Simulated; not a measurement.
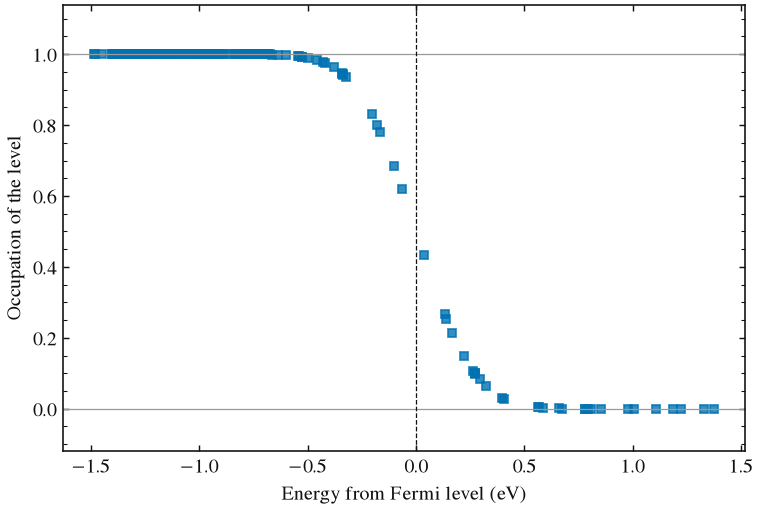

Occupations of the one-electron levels of the k mesh against their energy, from a run on ZnNi, space group P4/mmm, 4 atoms in the cell, with the program.

Q: Name the smearing function and its width.

A: Gaussian smearing with a width of 0.3 eV. The occupations stay between 0 and 1 and die off fast, as an error function; the slope at the Fermi level is 1/(√π × width).

Q: Is that width safe?

A: It is wide: energies, forces and moments pick up smearing errors, and small gaps get partly filled, so it should be reduced or extrapolated to zero width.

Cost: the run behind this (4 atoms in its input) needed 5.3 s of wall time on one thread of Arm Neoverse V1. The host was shared, so the time is rough. The program was a development build.
